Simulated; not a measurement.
**CuPt$_{8}$Se$_{18}$: single-point calculation (part 1 of 2)**

System: CuPt$_{8}$Se$_{18}$ (defect cell, 27 atoms in the cell).
Method: DFT, PBE, plane waves, PAW, spin-polarised.

The structure derives from a Materials Project entry. Figures and captions count atoms from 1; the log counts them from 0 in places.

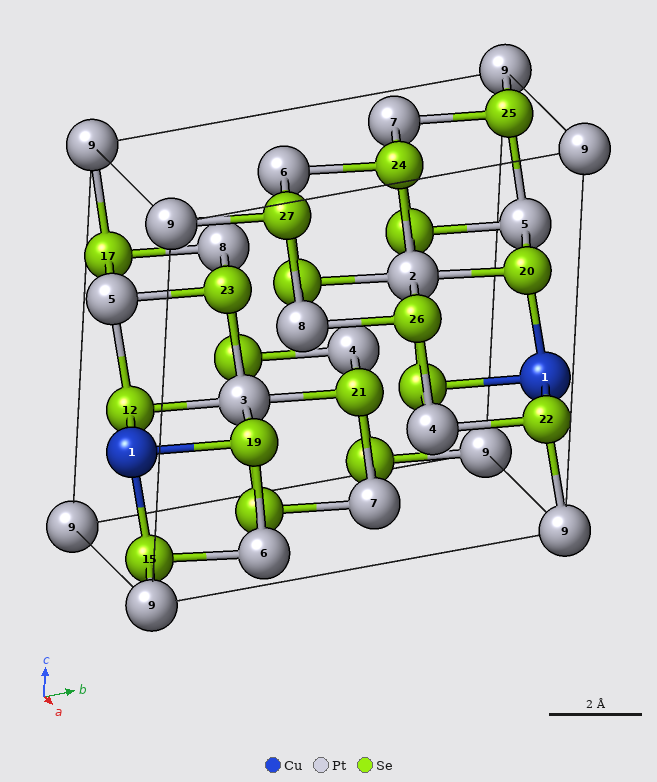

*The structure as given in the input (ball-and-stick view of the cell of the calculation, seen slightly off an axis; atoms are numbered from 1 in the order of the input). An atom can appear more than once, as a periodic image.*

## Key numbers

| quantity | value |
| --- | --- |
| outcome | converged |
| electrons treated | 451 |
| free energy | −205261.7318 eV |
| Fermi energy | 8.249 eV |
| gap on the k-point mesh | 0.19 eV |
| net moment of the cell | 1.00 μB |
| integrated absolute moment | 1.10 μB |
| largest force (length of the vector) | 0.009 eV/Å |
| hardware | 4 threads of Oxide Virtual Turin-like (Zen 5), 32 GiB of memory available, shared host |
| wall time | 2.7 min (CPU time 9 min) |
| peak memory | 4 GiB |

## Notes

Settings chosen away from the usual ones: scf.mixing.algorithm set to anderson; scf.mixing.beta set to 0.05; scf.occupations.width removed; scf.occupations.method set to tetrahedron (from gaussian). Warnings of the run: the state was not tested for a lower one. Spin–orbit coupling is left out, which matters for Pt.

## The input
```yaml
crystal:
  lattice:
    - [-5.627339259, -3.248945836, 6.5013327979]
    - [5.627339259, -3.248945836, 6.5013327979]
    - [0.0, 6.497891672, 6.5013327979]
  atoms:
    - { symbol: Cu, position: [0.6664185432, 0.0001078083, 0.3329357886], spin: 3.0 }
    - { symbol: Pt, position: [0.6650015397, 0.6646305374, 0.6634483733] }
    - { symbol: Pt, position: [0.3358648806, 0.3355749684, 0.3343447415] }
    - { symbol: Pt, position: [0.9969525078, 0.6646550322, 0.3315615971] }
    - { symbol: Pt, position: [0.333610804, 0.0001225568, 0.6657500883] }
    - { symbol: Pt, position: [0.6678176944, 0.3356188719, 0.002445209] }
    - { symbol: Pt, position: [0.3325487188, 0.6671795662, -0.000906973] }
    - { symbol: Pt, position: [1.0002799977, 0.3330737327, 0.6668305112] }
    - { symbol: Pt, position: [0.9992037628, 0.0001232795, 0.0001737995] }
    - { symbol: Se, position: [0.7100448623, 0.6937364189, 0.376505274] }
    - { symbol: Se, position: [0.7107508873, 0.374366705, 0.7126790016] }
    - { symbol: Se, position: [0.3860304191, 0.0481165505, 0.3760021132] }
    - { symbol: Se, position: [0.0460635414, 0.374394922, 0.3772918245] }
    - { symbol: Se, position: [0.3751727824, 0.7103328835, 0.7096791657] }
    - { symbol: Se, position: [0.7094598465, 0.048147553, 0.0525663206] }
    - { symbol: Se, position: [0.3790467766, 0.3780719211, 0.0455786301] }
    - { symbol: Se, position: [0.0442975389, 0.0446284335, 0.7108674573] }
    - { symbol: Se, position: [0.0431169864, 0.7103252196, 0.0417460838] }
    - { symbol: Se, position: [0.6227656696, 0.3065087154, 0.2893812149] }
    - { symbol: Se, position: [0.6233660231, 0.952100787, 0.6133025977] }
    - { symbol: Se, position: [0.2867498638, 0.6258315365, 0.2886339809] }
    - { symbol: Se, position: [0.9467897111, 0.9521091513, 0.2899170176] }
    - { symbol: Se, position: [0.2897131308, 0.2899184114, 0.6241611541] }
    - { symbol: Se, position: [0.6220825804, 0.625877915, 0.9532241507] }
    - { symbol: Se, position: [0.2885212322, 0.9556266388, 0.9550583036] }
    - { symbol: Se, position: [0.9537727577, 0.6221738715, 0.6203244677] }
    - { symbol: Se, position: [0.9576443686, 0.2899151287, 0.9562448322] }
  host:
    lattice:
      - [3.751559506, 0.0, 0.0]
      - [-1.875779753, 3.248945836, 0.0]
      - [0.0, 0.0, 6.5013327979]
    atoms:
      - { symbol: Pt, position: [0.0, 0.0, 0.0] }
      - { symbol: Se, position: [0.6666666667, 0.3333333333, 0.799030752] }
      - { symbol: Se, position: [0.3333333333, 0.6666666667, 0.200969248] }
basis:
  ecutwfc: 420
  xc_grid: 2
kpoints:
  mp_grid: { grid: [2, 2, 2], shift: [0.5, 0.5, 0.5] }
hamiltonian:
  xc: pbe
scf:
  occupations: { method: tetrahedron }
  mixing: { algorithm: anderson, beta: 0.05 }
output:
  forces: true
  eigenvalues: true
magnetization:
  spin_polarized: true
```

Run as:
```bash
dft run input.yaml --threads 4 --pin off --max-ram 10240MiB --backend cpu --events-out ev --progress --plain --runs-dir out
```

## The program's output
```
Warning: output.forces, output.stress, relax.cell or npt_langevin: where a Kohn–Sham band that disperses or a degenerate level is filled in part under the method tetrahedron, the forces or the stress that this run publishes need not agree with its energy (scf.occupations.method in the input reference, under Limitations); prefer a smearing scheme for the forces or the stress
band count auto-derived: 280 (N_el = 451.0; filled up to band 226; 273 by the electrons, moments and atoms)
Engine: dft, x86_64-unknown-linux-gnu
Pseudopotentials: kind: paw
Pseudopotential: Cu, paw, valence charge 19, recommended cutoff 420 eV (normal), Cu.paw
Pseudopotential: Pt, paw, valence charge 18, recommended cutoff 420 eV (normal), Pt.paw
Pseudopotential: Se, paw, valence charge 16, recommended cutoff 420 eV (normal), Se.paw
Functional definition: PBE
  parameter kappa = 0.804
  parameter beta = 0.06672455060314922
  exchange = pbe_x(kappa = kappa, mu = beta*pi^2/3)
  correlation = pbe_c(beta = beta)
Crystal: 27 atoms, lattice volume = 713.180 Å³
Basis set: ecut = 420 eV, 14013 PW (Γ), exchange–correlation on 128×128×128 points (8 copies of the dense FFT grid, shifted against one another)
Bands: 280, of which v1, the nominal top of the filled ones, is band 226 counted from 1 (225 counted from 0)
Symmetry: 1 space group operations
Space group: P1 (ITA 1), of the structure as read, at distance tolerance 8.9e-5 Å
Magnetic group: BNS 1.1 (UNI 1), of the structure as read, at distance tolerance 8.9e-5 Å
k-points: 4 of 8 (time reversal used)
Non-local potential: Cu, projectors of the file, l = 0: 3, l = 1: 2, l = 2: 3, l = 3: 1
Non-local potential: Pt, projectors of the file, l = 0: 3, l = 1: 2, l = 2: 2, l = 3: 1
Non-local potential: Se, projectors of the file, l = 0: 2, l = 1: 2, l = 2: 3, l = 3: 1
PAW form: soft (Blöchl's): semilocal exchange-correlation on the pseudo side does not see the compensation charge
PAW one-centre angular grid: Cu, 590 points (default); XC on 64 Gauss nodes
PAW one-centre angular grid: Pt, 590 points (default); XC on 64 Gauss nodes
PAW one-centre angular grid: Se, 590 points (default); XC on 64 Gauss nodes
Initial density: superposition of atomic densities (chi_scale 0.1, normalization cell, long waves kept (reshape's long-wave potential 0.22 eV rms))
Starting moments: Σ|m| = 3 μB on 1 of 27 sites
Initial wavefunctions: pseudopotential atomic-orbital guess
Functional: x = pbe(κ = 0.804, μ = 0.2195149727645171), c = pbe(β = 0.06672455060314922)
SCF iter   1: F=—  HF=-205271.367468 eV  |F-HF|=—  |Δ(HF+E_count)|=         —  Δρ=7.70e-2 (↑5.54e-2 ↓7.70e-2)  dr2=9.06e1  dr2_m=1.78e1  M=0.164 μB ∫|m|=0.432 μB  β_m=0.05  ethr=3.10e-3  ⟨swp⟩=5.0  Hψ=7533  notcnv=0  defer=139
preconditioner: auto → none  [metal: no gap  n_scr=196 (ndim 8)  ℏωp=19.6 eV  f_vac=0.219  sad-step TF]
SCF iter   2: F=—  HF=-205269.310448 eV  |F-HF|=—  |Δ(HF+E_count)|=    2.06e0  Δρ=7.06e-2 (↑5.21e-2 ↓7.06e-2)  dr2=7.37e1  dr2_m=1.57e1  M=0.381 μB ∫|m|=0.558 μB  β_m=0.05  ethr=3.10e-3  ⟨swp⟩=1.1  Hψ=2577  notcnv=0  defer=184  κ⁻¹=1.0e0(r=1)
SCF iter   3: F=—  HF=-205261.481459 eV  |F-HF|=—  |Δ(HF+E_count)|=    7.83e0  Δρ=5.53e-2 (↑5.53e-2 ↓1.86e-2)  dr2=8.62e0  dr2_m=7.40e0  M=1.000 μB ∫|m|=1.415 μB  β_m=0.05  ethr=3.10e-3  ⟨swp⟩=3.8  Hψ=4467  notcnv=0  defer=238  κ⁻¹=2.9e-4(r=2)
SCF iter   4: F=—  HF=-205261.168603 eV  |F-HF|=—  |Δ(HF+E_count)|=   3.13e-1  Δρ=5.06e-2 (↑5.06e-2 ↓2.31e-2)  dr2=5.25e0  dr2_m=7.72e0  M=1.000 μB ∫|m|=1.313 μB  β_m=0.05  ethr=1.91e-3  ⟨swp⟩=2.0  Hψ=2406  notcnv=0  defer=368  κ⁻¹=1.8e-4(r=3)
SCF iter   5: F=—  HF=-205260.600429 eV  |F-HF|=—  |Δ(HF+E_count)|=   5.68e-1  Δρ=4.06e-2 (↑4.06e-2 ↓3.60e-2)  dr2=1.48e0  dr2_m=8.99e0  M=1.000 μB ∫|m|=1.162 μB  β_m=0.05  ethr=1.16e-3  ⟨swp⟩=3.0  Hψ=4259  notcnv=0  defer=380  κ⁻¹=2.2e-5(r=4)
SCF iter   6: F=—  HF=-205260.698724 eV  |F-HF|=—  |Δ(HF+E_count)|=   9.83e-2  Δρ=4.09e-2 (↑3.32e-2 ↓4.09e-2)  dr2=1.20e0  dr2_m=8.73e0  M=1.000 μB ∫|m|=1.123 μB  β_m=0.05  ethr=3.29e-4  ⟨swp⟩=3.2  Hψ=3935  notcnv=0  defer=381  κ⁻¹=1.6e-6(r=5)
SCF iter   7: F=—  HF=-205260.731396 eV  |F-HF|=—  |Δ(HF+E_count)|=   3.27e-2  Δρ=3.50e-2 (↑3.50e-2 ↓2.89e-2)  dr2=5.23e-1  dr2_m=6.53e0  M=1.000 μB ∫|m|=1.206 μB  β_m=0.05  ethr=2.65e-4  ⟨swp⟩=3.0  Hψ=2671  notcnv=0  defer=381  κ⁻¹=2.8e-7(r=6)
SCF iter   8: F=—  HF=-205260.872011 eV  |F-HF|=—  |Δ(HF+E_count)|=   1.41e-1  Δρ=3.64e-2 (↑2.96e-2 ↓3.64e-2)  dr2=5.09e-1  dr2_m=7.03e0  M=1.000 μB ∫|m|=1.137 μB  β_m=0.05  ethr=1.16e-4  ⟨swp⟩=3.0  Hψ=4360  notcnv=0  defer=381  κ⁻¹=2.2e-7(r=7)
SCF iter   9: F=—  HF=-205260.926886 eV  |F-HF|=—  |Δ(HF+E_count)|=   5.49e-2  Δρ=3.13e-2 (↑2.91e-2 ↓3.13e-2)  dr2=7.79e-2  dr2_m=5.94e0  M=1.000 μB ∫|m|=1.164 μB  β_m=0.05  ethr=1.13e-4  ⟨swp⟩=2.0  Hψ=2547  notcnv=0  defer=381  κ⁻¹=5.9e-7(r=7)
SCF iter  10: F=—  HF=-205261.006627 eV  |F-HF|=—  |Δ(HF+E_count)|=   7.97e-2  Δρ=2.87e-2 (↑2.87e-2 ↓2.71e-2)  dr2=3.41e-2  dr2_m=5.09e0  M=1.000 μB ∫|m|=1.183 μB  β_m=0.05  ethr=1.73e-5  ⟨swp⟩=2.2  Hψ=4178  notcnv=0  defer=381  κ⁻¹=4.7e-7(r=7)
SCF iter  11: F=—  HF=-205261.062743 eV  |F-HF|=—  |Δ(HF+E_count)|=   5.61e-2  Δρ=2.73e-2 (↑2.73e-2 ↓2.66e-2)  dr2=1.08e-2  dr2_m=4.75e0  M=1.000 μB ∫|m|=1.176 μB  β_m=0.05  ethr=7.57e-6  ⟨swp⟩=2.0  Hψ=2253  notcnv=0  defer=381  κ⁻¹=1.0e-6(r=7)
SCF iter  12: F=—  HF=-205261.115523 eV  |F-HF|=—  |Δ(HF+E_count)|=   5.28e-2  Δρ=2.61e-2 (↑2.61e-2 ↓2.58e-2)  dr2=2.07e-3  dr2_m=4.39e0  M=1.000 μB ∫|m|=1.172 μB  β_m=0.05  ethr=2.40e-6  ⟨swp⟩=2.8  Hψ=3164  notcnv=0  defer=381  κ⁻¹=2.3e-6(r=7)
SCF iter  13: F=—  HF=-205261.165114 eV  |F-HF|=—  |Δ(HF+E_count)|=   4.96e-2  Δρ=2.51e-2 (↑2.48e-2 ↓2.51e-2)  dr2=1.14e-3  dr2_m=4.07e0  M=1.000 μB ∫|m|=1.168 μB  β_m=0.05  ethr=4.60e-7  ⟨swp⟩=2.5  Hψ=3704  notcnv=0  defer=381  κ⁻¹=4.6e-6(r=7)
SCF iter  14: F=—  HF=-205261.210629 eV  |F-HF|=—  |Δ(HF+E_count)|=   4.55e-2  Δρ=2.39e-2 (↑2.39e-2 ↓2.37e-2)  dr2=1.29e-3  dr2_m=3.70e0  M=1.000 μB ∫|m|=1.168 μB  β_m=0.05  ethr=2.53e-7  ⟨swp⟩=3.0  Hψ=3758  notcnv=0  defer=381  κ⁻¹=6.5e-6(r=7)
SCF iter  15: F=—  HF=-205261.251952 eV  |F-HF|=—  |Δ(HF+E_count)|=   4.13e-2  Δρ=2.30e-2 (↑2.30e-2 ↓2.27e-2)  dr2=6.06e-4  dr2_m=3.40e0  M=1.000 μB ∫|m|=1.166 μB  β_m=0.10  ethr=2.53e-7  ⟨swp⟩=3.0  Hψ=3736  notcnv=0  defer=381
Mixer restart at iter 15: flushing history
spin-set hold released at iteration 15 (site moments' squared step at or under half its running peak, from the soft ceiling on): the magnetisation degrees of freedom join the quasi-Newton model from the next iteration; the mixer history was flushed
SCF iter  16: F=—  HF=-205261.311427 eV  |F-HF|=—  |Δ(HF+E_count)|=   5.95e-2  Δρ=2.07e-2 (↑2.07e-2 ↓2.07e-2)  dr2=2.38e-4  dr2_m=2.81e0  M=1.000 μB ∫|m|=1.169 μB  β_m=0.20  ethr=1.34e-7  ⟨swp⟩=3.0  Hψ=3757  notcnv=0  defer=381  κ⁻¹=1.0e0(r=1)
SCF iter  17: F=—  HF=-205261.363960 eV  |F-HF|=—  |Δ(HF+E_count)|=   5.25e-2  Δρ=1.12e-3 (↑6.50e-4 ↓1.12e-3)  dr2=1.66e-2  dr2_m=1.51e-3  M=1.000 μB ∫|m|=1.219 μB  β_m=0.20  ethr=5.28e-8  ⟨swp⟩=5.2  Hψ=7481  notcnv=0  defer=381  κ⁻¹=2.0e-5(r=2)
SCF iter  18: F=—  HF=-205261.420764 eV  |F-HF|=—  |Δ(HF+E_count)|=   5.68e-2  Δρ=6.06e-4 (↑3.90e-4 ↓6.06e-4)  dr2=2.30e-3  dr2_m=1.03e-3  M=1.000 μB ∫|m|=1.222 μB  β_m=0.20  ethr=5.28e-8  ⟨swp⟩=3.5  Hψ=4751  notcnv=0  defer=377  κ⁻¹=2.4e-7(r=3)
SCF iter  19: F=—  HF=-205261.507238 eV  |F-HF|=—  |Δ(HF+E_count)|=   8.65e-2  Δρ=3.61e-4 (↑3.61e-4 ↓2.60e-4)  dr2=9.44e-4  dr2_m=1.35e-4  M=1.000 μB ∫|m|=1.222 μB  β_m=0.20  ethr=5.28e-8  ⟨swp⟩=4.0  Hψ=5616  notcnv=0  defer=377  κ⁻¹=1.5e-7(r=4)
SCF iter  20: F=—  HF=-205261.581466 eV  |F-HF|=—  |Δ(HF+E_count)|=   7.42e-2  Δρ=2.55e-4 (↑2.52e-4 ↓2.55e-4)  dr2=5.60e-4  dr2_m=1.43e-4  M=1.000 μB ∫|m|=1.215 μB  β_m=0.20  ethr=5.28e-8  ⟨swp⟩=3.6  Hψ=4903  notcnv=0  defer=377  κ⁻¹=6.4e-8(r=5)
SCF iter  21: F=—  HF=-205261.668235 eV  |F-HF|=—  |Δ(HF+E_count)|=   8.68e-2  Δρ=2.82e-4 (↑2.27e-4 ↓2.82e-4)  dr2=2.84e-4  dr2_m=2.71e-4  M=1.000 μB ∫|m|=1.195 μB  β_m=0.20  ethr=5.28e-8  ⟨swp⟩=4.0  Hψ=5621  notcnv=0  defer=377  κ⁻¹=3.3e-9(r=6)
SCF iter  22: F=—  HF=-205261.715068 eV  |F-HF|=—  |Δ(HF+E_count)|=   4.68e-2  Δρ=2.06e-4 (↑2.06e-4 ↓1.32e-4)  dr2=2.16e-4  dr2_m=9.60e-5  M=1.000 μB ∫|m|=1.172 μB  β_m=0.20  ethr=5.28e-8  ⟨swp⟩=3.9  Hψ=5691  notcnv=0  defer=377  κ⁻¹=2.1e-9(r=7)
SCF iter  23: F=—  HF=-205261.729180 eV  |F-HF|=—  |Δ(HF+E_count)|=   1.41e-2  Δρ=1.64e-4 (↑1.62e-4 ↓1.64e-4)  dr2=2.58e-5  dr2_m=1.59e-4  M=1.000 μB ∫|m|=1.144 μB  β_m=0.20  ethr=4.78e-8  ⟨swp⟩=3.4  Hψ=5843  notcnv=0  defer=377  κ⁻¹=2.5e-9(r=7)
SCF iter  24: F=—  HF=-205261.731463 eV  |F-HF|=—  |Δ(HF+E_count)|=   2.28e-3  Δρ=1.61e-4 (↑6.09e-5 ↓1.61e-4)  dr2=3.24e-4  dr2_m=2.22e-5  M=1.000 μB ∫|m|=1.133 μB  β_m=0.20  ethr=5.72e-9  ⟨swp⟩=4.0  Hψ=5637  notcnv=0  defer=377  κ⁻¹=1.0e-7(r=7)
SCF iter  25: F=—  HF=-205261.731718 eV  |F-HF|=—  |Δ(HF+E_count)|=   2.55e-4  Δρ=3.67e-5 (↑3.67e-5 ↓2.36e-5)  dr2=1.06e-5  dr2_m=1.12e-6  M=1.000 μB ∫|m|=1.133 μB  β_m=0.20  ethr=5.72e-9  ⟨swp⟩=3.4  Hψ=3991  notcnv=0  defer=377  κ⁻¹=4.8e-5(r=7)
SCF iter  26: F=—  HF=-205261.731808 eV  |F-HF|=—  |Δ(HF+E_count)|=   8.98e-5  Δρ=4.53e-5 (↑4.53e-5 ↓2.74e-5)  dr2=6.51e-6  dr2_m=6.71e-6  M=1.000 μB ∫|m|=1.134 μB  β_m=0.20  ethr=2.34e-9  ⟨swp⟩=3.0  Hψ=4069  notcnv=0  defer=377  κ⁻¹=8.2e-4(r=7)
SCF iter  27: F=—  HF=-205261.731874 eV  |F-HF|=—  |Δ(HF+E_count)|=   6.64e-5  Δρ=1.42e-5 (↑1.42e-5 ↓1.08e-5)  dr2=1.47e-6  dr2_m=5.20e-7  M=1.000 μB ∫|m|=1.133 μB  β_m=0.20  ethr=1.44e-9  ⟨swp⟩=3.5  Hψ=4239  notcnv=0  defer=377  κ⁻¹=5.7e-5(r=7)
SCF iter  28: F=—  HF=-205261.731884 eV  |F-HF|=—  |Δ(HF+E_count)|=   9.59e-6  Δρ=1.20e-5 (↑1.20e-5 ↓8.65e-6)  dr2=6.24e-7  dr2_m=3.86e-7  M=1.000 μB ∫|m|=1.134 μB  β_m=0.20  ethr=3.27e-10  ⟨swp⟩=3.0  Hψ=3746  notcnv=0  defer=377  κ⁻¹=3.6e-5(r=7)
SCF iter  29: F=—  HF=-205261.731863 eV  |F-HF|=—  |Δ(HF+E_count)|=   2.09e-5  Δρ=7.28e-6 (↑7.28e-6 ↓6.19e-6)  dr2=3.19e-7  dr2_m=2.17e-7  M=1.000 μB ∫|m|=1.134 μB  β_m=0.20  ethr=1.38e-10  ⟨swp⟩=4.0  Hψ=4291  notcnv=0  defer=377  κ⁻¹=6.3e-6(r=7)
SCF iter  30: F=—  HF=-205261.731857 eV  |F-HF|=—  |Δ(HF+E_count)|=   5.62e-6  Δρ=5.88e-6 (↑5.88e-6 ↓4.75e-6)  dr2=1.88e-7  dr2_m=1.05e-7  M=1.000 μB ∫|m|=1.135 μB  β_m=0.20  ethr=7.08e-11  ⟨swp⟩=3.1  Hψ=3853  notcnv=0  defer=377  κ⁻¹=8.4e-7(r=7)
SCF iter  31: F=—  HF=-205261.731904 eV  |F-HF|=—  |Δ(HF+E_count)|=   4.69e-5  Δρ=3.10e-6 (↑3.10e-6 ↓3.03e-6)  dr2=9.69e-8  dr2_m=1.76e-8  M=1.000 μB ∫|m|=1.135 μB  β_m=0.20  ethr=4.17e-11  ⟨swp⟩=3.8  Hψ=5601  notcnv=0  defer=377  κ⁻¹=6.4e-6(r=7)
SCF iter  32: F=—  HF=-205261.731914 eV  |F-HF|=—  |Δ(HF+E_count)|=   9.63e-6  Δρ=2.94e-6 (↑2.94e-6 ↓2.76e-6)  dr2=7.24e-8  dr2_m=1.57e-8  M=1.000 μB ∫|m|=1.135 μB  β_m=0.20  ethr=2.15e-11  ⟨swp⟩=2.8  Hψ=3733  notcnv=0  defer=377  κ⁻¹=7.0e-5(r=7)
SCF iter  33: F=—  HF=-205261.731824 eV  |F-HF|=—  |Δ(HF+E_count)|=   8.99e-5  Δρ=1.60e-6 (↑1.59e-6 ↓1.60e-6)  dr2=2.07e-8  dr2_m=5.82e-9  M=1.000 μB ∫|m|=1.136 μB  β_m=0.20  ethr=1.60e-11  ⟨swp⟩=4.0  Hψ=5636  notcnv=0  defer=377  κ⁻¹=5.3e-6(r=7)
SCF iter  34: F=—  HF=-205261.731824 eV  |F-HF|=—  |Δ(HF+E_count)|=   2.07e-7  Δρ=1.46e-6 (↑1.46e-6 ↓1.45e-6)  dr2=1.76e-8  dr2_m=4.24e-9  M=1.000 μB ∫|m|=1.136 μB  β_m=0.20  ethr=4.58e-12  ⟨swp⟩=8.2  Hψ=8693  notcnv=0  κ⁻¹=2.4e-5(r=7)
SCF iter  35: F=—  HF=-205261.731826 eV  |F-HF|=—  |Δ(HF+E_count)|=   2.10e-6  Δρ=8.79e-7 (↑8.73e-7 ↓8.79e-7)  dr2=5.65e-9  dr2_m=1.57e-9  M=1.000 μB ∫|m|=1.136 μB  β_m=0.20  ethr=3.91e-12  ⟨swp⟩=4.0  Hψ=7368  notcnv=0  κ⁻¹=5.1e-6(r=7)
SCF iter  36: F=—  HF=-205261.731826 eV  |F-HF|=—  |Δ(HF+E_count)|=   4.64e-7  Δρ=7.16e-7 (↑6.07e-7 ↓7.16e-7)  dr2=3.48e-9  dr2_m=5.89e-10  M=1.000 μB ∫|m|=1.136 μB  β_m=0.20  ethr=1.25e-12  ⟨swp⟩=3.5  Hψ=5817  notcnv=0  κ⁻¹=1.8e-5(r=7)
SCF iter  37: F=—  HF=-205261.731827 eV  |F-HF|=—  |Δ(HF+E_count)|=   1.45e-7  Δρ=7.10e-7 (↑5.11e-7 ↓7.10e-7)  dr2=2.11e-9  dr2_m=9.08e-10  M=1.000 μB ∫|m|=1.136 μB  β_m=0.20  ethr=1.00e-12  ⟨swp⟩=3.0  Hψ=5865  notcnv=0  κ⁻¹=7.0e-6(r=7)
SCF iter  38: F=—  HF=-205261.731827 eV  |F-HF|=—  |Δ(HF+E_count)|=   7.39e-9  Δρ=7.32e-7 (↑5.10e-7 ↓7.32e-7)  dr2=2.17e-9  dr2_m=9.81e-10  M=1.000 μB ∫|m|=1.136 μB  β_m=0.20  ethr=1.00e-12  ⟨swp⟩=2.0  Hψ=4031  notcnv=0  κ⁻¹=1.6e-5(r=7)
SCF iter  39: F=—  HF=-205261.731827 eV  |F-HF|=—  |Δ(HF+E_count)|=   3.75e-9  Δρ=7.23e-7 (↑5.39e-7 ↓7.23e-7)  dr2=2.06e-9  dr2_m=1.09e-9  M=1.000 μB ∫|m|=1.136 μB  β_m=0.20  ethr=1.00e-12  ⟨swp⟩=3.0  Hψ=5725  notcnv=0  κ⁻¹=6.9e-5(r=7)
SCF iter  40: F=—  HF=-205261.731827 eV  |F-HF|=—  |Δ(HF+E_count)|=   2.78e-8  Δρ=6.57e-7 (↑5.14e-7 ↓6.57e-7)  dr2=2.07e-9  dr2_m=7.10e-10  M=1.000 μB ∫|m|=1.136 μB  β_m=0.20  ethr=1.00e-12  ⟨swp⟩=3.0  Hψ=4161  notcnv=0  κ⁻¹=1.2e-5(r=7)
SCF iter  41: F=—  HF=-205261.731827 eV  |F-HF|=—  |Δ(HF+E_count)|=   6.26e-8  Δρ=5.97e-7 (↑4.35e-7 ↓5.97e-7)  dr2=1.66e-9  dr2_m=6.11e-10  M=1.000 μB ∫|m|=1.136 μB  β_m=0.20  ethr=1.00e-12  ⟨swp⟩=3.0  Hψ=5803  notcnv=0  κ⁻¹=3.2e-5(r=7)
SCF iter  42: F=—  HF=-205261.731827 eV  |F-HF|=—  |Δ(HF+E_count)|=   6.54e-8  Δρ=5.23e-7 (↑3.66e-7 ↓5.23e-7)  dr2=1.32e-9  dr2_m=4.71e-10  M=1.000 μB ∫|m|=1.136 μB  β_m=0.20  ethr=1.00e-12  ⟨swp⟩=3.0  Hψ=5803  notcnv=0  κ⁻¹=7.8e-5(r=7)
SCF iter  43: F=-205261.731827 eV  HF=-205261.731827 eV  |F-HF|=2.20e-8  |Δ(HF+E_count)|=   3.04e-7  Δρ=1.82e-7 (↑1.72e-7 ↓1.82e-7)  dr2=1.96e-10  dr2_m=1.18e-10  M=1.000 μB ∫|m|=1.136 μB  ethr=1.00e-12  ⟨swp⟩=4.0  Hψ=6626  notcnv=0
SCF 1 converged in 43 iterations: F = -205261.731827 eV  dr2 = 1.96e-10
  greatest PAW one-centre occupation: 1.000 electrons in one spin orbital (limit 2), on the Pt atom at site 2 (counted from 0), in its partial waves of l = 0
```
